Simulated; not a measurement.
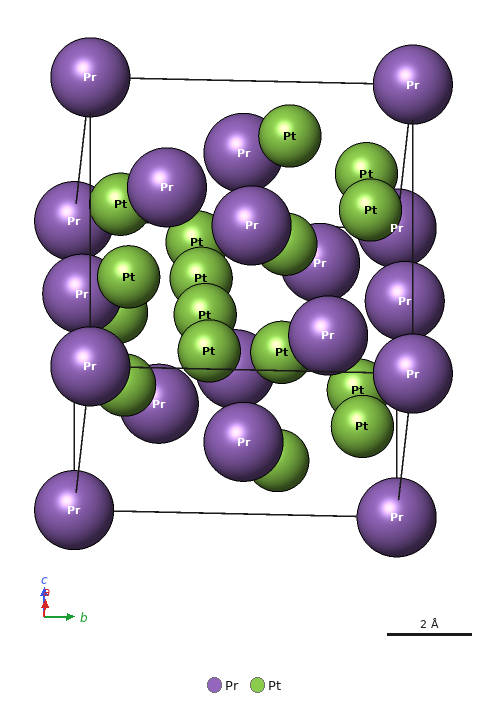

Fig. 1: The structure (spheres-only view of the cell 4 times as large as that of the calculation, set on its symmetry axes, seen at an oblique angle).

# Single-point calculation, with input and output: PrPt2 (part 1 of 2)

The run: single-point calculation of PrPt2 (Fd-3m, 6 atoms in the cell). Method and program: DFT, PBE, plane waves, PAW, Ueff = 2.99 eV on Pr f, no spin polarisation.

The structure derives from an entry of the Crystallography Open Database.

Input file
```yaml
crystal:
  lattice:
    - [0.0, 3.86556217, 3.86556217]
    - [3.86556217, 0.0, 3.86556217]
    - [3.86556217, 3.86556217, 0.0]
  atoms:
    - { symbol: Pr, position: [0.0, 0.0, 0.0] }
    - { symbol: Pr, position: [0.25, 0.25, 0.25] }
    - { symbol: Pt, position: [0.625, 0.625, 0.625] }
    - { symbol: Pt, position: [0.125, 0.625, 0.625] }
    - { symbol: Pt, position: [0.625, 0.625, 0.125] }
    - { symbol: Pt, position: [0.625, 0.125, 0.625] }
kpoints:
  mp_grid: { grid: [4, 4, 4], shift: [0, 0, 0] }
scf:
  occupations: { method: fermi_dirac, width: 0.0415 }
hamiltonian:
  pseudopotentials: { kind: paw }
  xc: pbe
  hubbard:
    projectors: all-electron-ortho-atomic
    sites: [{ species: Pr, l: f, u_eff: 2.99 }]
basis:
  ecutwfc: 420
output:
  forces: true
  stress: true
  eigenvalues: true
```

Hardware: 1 thread of an x86-64 CPU, shared host.

Run as:
```bash
dft run input.yaml --threads 1 --pin off --max-ram 2560MiB --backend cpu --events-out ev --progress --plain --runs-dir out
```

Log
```
Pr: projections on atomic orbitals take those of the free atom [Kr 4d10] 4f3 5s2 5p6 5d0 6s2, of charge +0.00 (hamiltonian.pseudopotentials.projection_atoms); the dataset's partial waves leave at most 1.4e-3 of an orbital's norm unspanned inside its sphere
Pt: projections on atomic orbitals take those of the free atom [Kr 4d10 4f14] 5s2 5p6 5d9 6s1, of charge +0.00 (hamiltonian.pseudopotentials.projection_atoms); the dataset's partial waves leave at most 9.1e-5 of an orbital's norm unspanned inside its sphere
band count auto-derived: 66, from the close of a first SCF at 59 (N_el = 98.0; filled up to band 49; 59 by the electrons, moments and atoms)
Engine: dft, x86_64-unknown-linux-gnu
Pseudopotentials: kind: paw
Pseudopotential: Pr, paw, valence charge 13, recommended cutoff 420 eV (normal), Pr.paw
Pseudopotential: Pt, paw, valence charge 18, recommended cutoff 420 eV (normal), Pt.paw
Functional definition: PBE
  parameter kappa = 0.804
  parameter beta = 0.06672455060314922
  exchange = pbe_x(kappa = kappa, mu = beta*pi^2/3)
  correlation = pbe_c(beta = beta)
Crystal: 6 atoms, lattice volume = 115.523 Å³
Basis set: ecut = 420 eV, 2229 PW (Γ), exchange–correlation on 80×80×80 points (8 copies of the dense FFT grid, shifted against one another)
Bands: 59, of which v1, the nominal top of the filled ones, is band 49 counted from 1 (48 counted from 0)
Symmetry: 48 space group operations
Space group: Fd-3m (ITA 227), of the structure as read, at distance tolerance 4.9e-5 Å
k-points: 8 of 64
Non-local potential: Pr, projectors of the file, l = 0: 3, l = 1: 2, l = 2: 2, l = 3: 3
Non-local potential: Pt, projectors of the file, l = 0: 3, l = 1: 2, l = 2: 2, l = 3: 1
PAW form: soft (Blöchl's): semilocal exchange-correlation on the pseudo side does not see the compensation charge
PAW one-centre angular grid: Pr, 590 points (default); XC on 64 Gauss nodes
PAW one-centre angular grid: Pt, 590 points (default); XC on 64 Gauss nodes
Initial density: superposition of atomic densities (chi_scale 0.1, normalization cell, long waves kept (reshape's long-wave potential 0.00 eV rms))
Initial wavefunctions: pseudopotential atomic-orbital guess
Functional: x = pbe(κ = 0.804, μ = 0.2195149727645171), c = pbe(β = 0.06672455060314922)
SCF iter   1: F=—  HF=-64043.885115 eV  |F-HF|=—  |Δ(HF+E_count)|=         —  Δρ=1.30e0  dr2=3.37e3  ethr=3.10e-3  ⟨swp⟩=5.9  Hψ=1459  notcnv=0
preconditioner: auto → Kerker (q_TF=auto, 2.655 Å⁻¹)  [metal: Δε(μ)=0.060 eV  Ē_g=5.995 eV  σ=0.042 eV  W_gap=0.35  n_scr=26 (ndim 8)  ℏωp=27.2 eV  f_vac=0.000  D(μ)=13.86/eV (n_scr^D=180)]
SCF iter   2: F=—  HF=-64327.607273 eV  |F-HF|=—  |Δ(HF+E_count)|=    2.84e2  Δρ=7.01e-1  dr2=7.75e2  ethr=3.10e-3  ⟨swp⟩=15.9  Hψ=4566  notcnv=0  defer=15
preconditioner: auto → Resta (q_TF=auto, 2.655 Å⁻¹)  ε∞=5.3  [insulator: Δε(μ)=0.245 eV  Ē_g=13.559 eV  σ=0.042 eV  W_gap=0.70  n_scr=26 (ndim 8)  ℏωp=28.1 eV  f_vac=0.000  D(μ)=3.87/eV (n_scr^D=26)  ε∞_Penn≈5.3]
SCF iter   3: F=—  HF=-64128.339287 eV  |F-HF|=—  |Δ(HF+E_count)|=    1.99e2  Δρ=5.23e-1  dr2=4.19e2  ethr=3.10e-3  ⟨swp⟩=8.8  Hψ=1810  notcnv=0  defer=19
SCF iter   4: F=—  HF=-63982.385630 eV  |F-HF|=—  |Δ(HF+E_count)|=    1.46e2  Δρ=2.67e-1  dr2=1.21e2  ethr=3.10e-3  ⟨swp⟩=8.0  Hψ=1669  notcnv=0  defer=31
SCF iter   5: F=—  HF=-63960.816143 eV  |F-HF|=—  |Δ(HF+E_count)|=    2.16e1  Δρ=4.14e-2  dr2=5.19e0  ethr=3.10e-3  ⟨swp⟩=16.0  Hψ=3568  notcnv=0  defer=11
SCF iter   6: F=—  HF=-63969.719908 eV  |F-HF|=—  |Δ(HF+E_count)|=    8.90e0  Δρ=2.28e-1  dr2=8.09e1  ethr=3.10e-3  ⟨swp⟩=5.2  Hψ=1624  notcnv=1  defer=2  recentre
SCF iter   7: F=—  HF=-63960.438423 eV  |F-HF|=—  |Δ(HF+E_count)|=    9.28e0  Δρ=4.88e-2  dr2=2.80e0  ethr=3.10e-3  ⟨swp⟩=9.6  Hψ=2112  notcnv=0  defer=10
SCF iter   8: F=—  HF=-63960.864748 eV  |F-HF|=—  |Δ(HF+E_count)|=   4.26e-1  Δρ=7.61e-2  dr2=9.49e0  ethr=2.86e-3  ⟨swp⟩=5.0  Hψ=1292  notcnv=0  recentre
SCF iter   9: F=—  HF=-63965.880608 eV  |F-HF|=—  |Δ(HF+E_count)|=    5.02e0  Δρ=3.53e-1  dr2=1.95e2  ethr=2.86e-3  ⟨swp⟩=9.0  Hψ=2206  notcnv=1
SCF iter  10: F=—  HF=-63961.597908 eV  |F-HF|=—  |Δ(HF+E_count)|=    4.28e0  Δρ=1.45e-1  dr2=2.92e1  ethr=2.86e-3  ⟨swp⟩=4.6  Hψ=1091  notcnv=0
SCF iter  11: F=—  HF=-63960.360761 eV  |F-HF|=—  |Δ(HF+E_count)|=    1.24e0  Δρ=2.24e-2  dr2=5.92e-1  ethr=2.86e-3  ⟨swp⟩=4.0  Hψ=778  notcnv=0
SCF iter  12: F=—  HF=-63961.035453 eV  |F-HF|=—  |Δ(HF+E_count)|=   6.75e-1  Δρ=1.06e-1  dr2=1.64e1  ethr=6.04e-4  ⟨swp⟩=4.0  Hψ=975  notcnv=0  recentre
SCF iter  13: F=—  HF=-63960.673279 eV  |F-HF|=—  |Δ(HF+E_count)|=   3.62e-1  Δρ=6.85e-2  dr2=6.95e0  ethr=6.04e-4  ⟨swp⟩=3.2  Hψ=717  notcnv=0
SCF iter  14: F=—  HF=-63960.477914 eV  |F-HF|=—  |Δ(HF+E_count)|=   1.95e-1  Δρ=8.91e-3  dr2=6.69e-2  ethr=6.04e-4  ⟨swp⟩=4.2  Hψ=1286  notcnv=0
SCF iter  15: F=—  HF=-63960.570879 eV  |F-HF|=—  |Δ(HF+E_count)|=   9.30e-2  Δρ=8.24e-3  dr2=5.26e-2  ethr=6.83e-5  ⟨swp⟩=6.2  Hψ=1047  notcnv=0  defer=1
SCF iter  16: F=—  HF=-63960.653773 eV  |F-HF|=—  |Δ(HF+E_count)|=   8.29e-2  Δρ=2.59e-2  dr2=1.38e0  ethr=5.36e-5  ⟨swp⟩=5.1  Hψ=1073  notcnv=0  defer=1  recentre
SCF iter  17: F=—  HF=-63960.624611 eV  |F-HF|=—  |Δ(HF+E_count)|=   2.92e-2  Δρ=1.05e-2  dr2=2.49e-1  ethr=5.36e-5  ⟨swp⟩=4.2  Hψ=710  notcnv=0  defer=1
SCF iter  18: F=—  HF=-63960.651381 eV  |F-HF|=—  |Δ(HF+E_count)|=   2.68e-2  Δρ=5.31e-3  dr2=4.19e-2  ethr=5.36e-5  ⟨swp⟩=3.5  Hψ=590  notcnv=0  defer=1
SCF iter  19: F=—  HF=-63960.661757 eV  |F-HF|=—  |Δ(HF+E_count)|=   1.04e-2  Δρ=4.91e-3  dr2=1.14e-2  ethr=4.27e-5  ⟨swp⟩=4.6  Hψ=935  notcnv=0
SCF iter  20: F=—  HF=-63960.658618 eV  |F-HF|=—  |Δ(HF+E_count)|=   3.14e-3  Δρ=4.00e-3  dr2=1.38e-2  ethr=1.16e-5  ⟨swp⟩=4.1  Hψ=919  notcnv=0
SCF iter  21: F=—  HF=-63960.659673 eV  |F-HF|=—  |Δ(HF+E_count)|=   1.06e-3  Δρ=4.79e-3  dr2=2.35e-2  ethr=1.16e-5  ⟨swp⟩=1.4  Hψ=476  notcnv=0
SCF iter  22: F=—  HF=-63960.655543 eV  |F-HF|=—  |Δ(HF+E_count)|=   4.13e-3  Δρ=4.20e-3  dr2=2.19e-2  ethr=1.16e-5  ⟨swp⟩=3.2  Hψ=737  notcnv=0
SCF iter  23: F=—  HF=-63960.654854 eV  |F-HF|=—  |Δ(HF+E_count)|=   6.89e-4  Δρ=2.13e-3  dr2=6.35e-3  ethr=1.16e-5  ⟨swp⟩=2.1  Hψ=561  notcnv=0
SCF iter  24: F=—  HF=-63960.654533 eV  |F-HF|=—  |Δ(HF+E_count)|=   3.21e-4  Δρ=6.65e-4  dr2=2.22e-4  ethr=6.48e-6  ⟨swp⟩=2.0  Hψ=523  notcnv=0
SCF iter  25: F=—  HF=-63960.654497 eV  |F-HF|=—  |Δ(HF+E_count)|=   3.58e-5  Δρ=5.09e-4  dr2=8.21e-5  ethr=2.27e-7  ⟨swp⟩=2.4  Hψ=685  notcnv=0
SCF iter  26: F=—  HF=-63960.654363 eV  |F-HF|=—  |Δ(HF+E_count)|=   1.34e-4  Δρ=2.12e-4  dr2=1.27e-5  ethr=8.38e-8  ⟨swp⟩=2.1  Hψ=596  notcnv=0
SCF iter  27: F=—  HF=-63960.654341 eV  |F-HF|=—  |Δ(HF+E_count)|=   2.19e-5  Δρ=7.53e-5  dr2=7.45e-6  ethr=1.30e-8  ⟨swp⟩=2.5  Hψ=635  notcnv=0
SCF iter  28: F=—  HF=-63960.654340 eV  |F-HF|=—  |Δ(HF+E_count)|=   1.52e-6  Δρ=4.85e-5  dr2=2.98e-6  ethr=7.60e-9  ⟨swp⟩=2.1  Hψ=690  notcnv=0
SCF iter  29: F=—  HF=-63960.654339 eV  |F-HF|=—  |Δ(HF+E_count)|=   1.25e-7  Δρ=1.54e-5  dr2=1.47e-7  ethr=3.04e-9  ⟨swp⟩=2.2  Hψ=587  notcnv=0
SCF iter  30: F=—  HF=-63960.654339 eV  |F-HF|=—  |Δ(HF+E_count)|=   5.50e-8  Δρ=9.98e-6  dr2=1.43e-7  ethr=1.02e-10  ⟨swp⟩=9.2  Hψ=2144  notcnv=0
SCF iter  31: F=-63960.654339 eV  HF=-63960.654339 eV  |F-HF|=1.27e-9  |Δ(HF+E_count)|=   8.91e-9  Δρ=9.60e-7  dr2=1.41e-9  ethr=1.02e-10  ⟨swp⟩=3.0  Hψ=1311  notcnv=0
SCF 1, on 59 bands, converged in 31 iterations: F = -63960.654339 eV; the run's SCF on all bands comes behind
  greatest PAW one-centre occupation: 1.000 electrons in one spin orbital (limit 2), on the Pt atom at site 5 (counted from 0), in its partial waves of l = 0
Following the negative reading down, search 1: the free energy F (with its fill's electron-count term) along its direction. At the converged state itself: F - F(close) = +2.183e-11 eV
  point 1 (+, 4.0e-4 eV away): F - F(close) = -2.001e-3 eV
  point 2 (+, 1.6e-3 eV away): F - F(close) = -7.209e-3 eV
  point 3 (+, 6.4e-3 eV away): F - F(close) = -2.278e-2 eV
  point 4 (+, 2.6e-2 eV away): F - F(close) = -5.304e-2 eV
  point 5 (+, 1.0e-1 eV away): F - F(close) = -6.374e-2 eV
  point 6 (+, 4.1e-1 eV away): F - F(close) = +5.849e-2 eV
  point 7 (-, 6.4e-3 eV away): F - F(close) = -4.627e-2 eV
  point 8 (-, 2.6e-2 eV away): F - F(close) = -2.059e-1 eV
  point 9 (-, 1.0e-1 eV away): F - F(close) = -7.520e-1 eV
  point 10 (-, 4.1e-1 eV away): F - F(close) = -1.663e0 eV
  point 11 (-, 1.6e0 eV away): F - F(close) = -2.076e0 eV
  point 12 (-, 6.6e0 eV away): F - F(close) = -2.442e0 eV
  point 13 (-, 2.6e1 eV away): F - F(close) = -1.913e0 eV
Initial density: handed on by an earlier stage of this run
Initial wavefunctions: those handed on with the density
iter 1 solved again at ethr=1.03e-3 eV; its pass at ethr=3.10e-3 eV (dr2=1.01e0 eV) is discarded
SCF iter   1: F=—  HF=-63963.593806 eV  |F-HF|=—  |Δ(HF+E_count)|=         —  Δρ=2.94e-2  dr2=1.24e0  ethr=1.03e-3  ⟨swp⟩=1.1  Hψ=2331  notcnv=0
preconditioner: auto → Kerker (q_TF=auto, 2.655 Å⁻¹)  [metal: Δε(μ)=0.074 eV  Ē_g=7.481 eV  σ=0.042 eV  W_gap=0.42  n_scr=26 (ndim 8)  ℏωp=27.2 eV  f_vac=0.000  D(μ)=4.41/eV (n_scr^D=26)]
SCF iter   2: F=—  HF=-63963.285941 eV  |F-HF|=—  |Δ(HF+E_count)|=   3.08e-1  Δρ=6.22e-3  dr2=8.26e-2  ethr=1.03e-3  ⟨swp⟩=4.6  Hψ=1192  notcnv=0  defer=7
SCF iter   3: F=—  HF=-63963.268225 eV  |F-HF|=—  |Δ(HF+E_count)|=   1.77e-2  Δρ=2.68e-3  dr2=1.06e-2  ethr=8.42e-5  ⟨swp⟩=3.2  Hψ=839  notcnv=0  defer=7
SCF iter   4: F=—  HF=-63963.266903 eV  |F-HF|=—  |Δ(HF+E_count)|=   1.32e-3  Δρ=2.04e-3  dr2=1.07e-2  ethr=1.08e-5  ⟨swp⟩=3.8  Hψ=870  notcnv=0  defer=8
SCF iter   5: F=—  HF=-63963.265542 eV  |F-HF|=—  |Δ(HF+E_count)|=   1.36e-3  Δρ=5.27e-4  dr2=4.64e-4  ethr=1.08e-5  ⟨swp⟩=3.4  Hψ=659  notcnv=0  defer=4
SCF iter   6: F=—  HF=-63963.265487 eV  |F-HF|=—  |Δ(HF+E_count)|=   5.48e-5  Δρ=1.11e-4  dr2=2.06e-5  ethr=4.73e-7  ⟨swp⟩=2.5  Hψ=792  notcnv=0
SCF iter   7: F=—  HF=-63963.265471 eV  |F-HF|=—  |Δ(HF+E_count)|=   1.65e-5  Δρ=5.71e-5  dr2=3.38e-6  ethr=2.11e-8  ⟨swp⟩=2.1  Hψ=785  notcnv=0
SCF iter   8: F=—  HF=-63963.265471 eV  |F-HF|=—  |Δ(HF+E_count)|=   1.04e-7  Δρ=1.22e-5  dr2=1.43e-7  ethr=3.45e-9  ⟨swp⟩=2.1  Hψ=841  notcnv=0
SCF iter   9: F=-63963.265471 eV  HF=-63963.265471 eV  |F-HF|=5.09e-11  |Δ(HF+E_count)|=   5.21e-9  Δρ=2.22e-6  dr2=5.87e-9  ethr=1.02e-10  ⟨swp⟩=8.2  Hψ=2412  notcnv=0
SCF 2, on 59 bands, converged in 9 iterations: F = -63963.265471 eV; the run's SCF on all bands comes behind
  greatest PAW one-centre occupation: 1.000 electrons in one spin orbital (limit 2), on the Pt atom at site 3 (counted from 0), in its partial waves of l = 0
The SCF behind sets out from the state of the SCF that stage 1 started: 2.6 eV lower in free energy than the state whose close was followed first; 31 iterations were spent on what was left
The result of the SCF on 59 bands, without a stress, told ahead of the SCF on all bands, whose result is the run's:
SCF converged after 9 iterations
Free energy (F): -63963.265471 eV
Harris-Foulkes:  -63963.265471 eV  (|F-HF|=5.09e-11)
Internal energy: -63963.235638 eV  (E = F + TS)
E sigma→0 (E₀):  -63963.250554 eV
Entropy (-TS):   -0.029833 eV (-4.972 meV/atom)
Fermi energy:    19.868540 eV
```

Cost: the run behind this (6 atoms in its input) took 21 s of wall time on one thread (processor not recorded). The program was a development build.
